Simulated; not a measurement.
# Direct or indirect: HfSeS sheet (P3m1)

```xyz
3
Lattice="3.7113 0.0000 0.0000 -5.5670 3.2141 0.0000 0.0000 0.0000 29.7946" Properties=species:S:1:pos:R:3 pbc="T T T"
Hf    0.0000    0.0000    9.3807
Se   -3.7113    2.1427   11.0082
S    -1.8557    1.0714    7.9901
```

Method: PBE, independent particles, without spin-orbit coupling, line width 0.15 eV (Gaussian). The band structure gives a fundamental gap of 0.84 eV. The spectrum of vertical transitions near the edge:

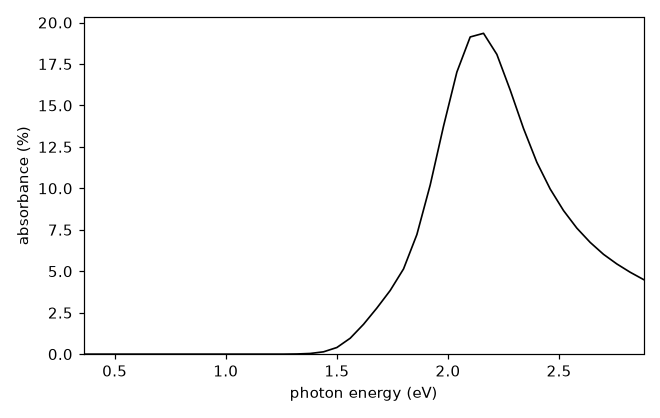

Is the gap direct or indirect, and about where do vertical transitions set in?

Indirect, by the band path, whose least direct gap is 1.63 eV. The curves fit this: they stay near zero above 0.84 eV and rise only from about 1.6 eV, though a forbidden direct transition would look alike. Lines are broadened by 0.15 eV, which spreads the edge, and phonons, which would give weak absorption from the fundamental gap up, are left out.

Cells made by substitution are models, which may or may not match a known phase.

Wall times of the underlying runs (PBE, HfSeS, 3 atoms, k-mesh 12×12×1, cutoff 420 eV), all on 4 threads of Arm Neoverse V2, shared host:

| run | dense mesh | wall time |
| --- | --- | --- |
| cell relaxation | – | 20 s |
| SCF and bands | – | 10 s |
| SCF and optical response | 30×30×1 | 2.6 min |

[Logs are printed without paths, hosts, clocks, repeated set-up lines and the standing remarks that a program may print on its own settings, such as how far it seeks lower states.]
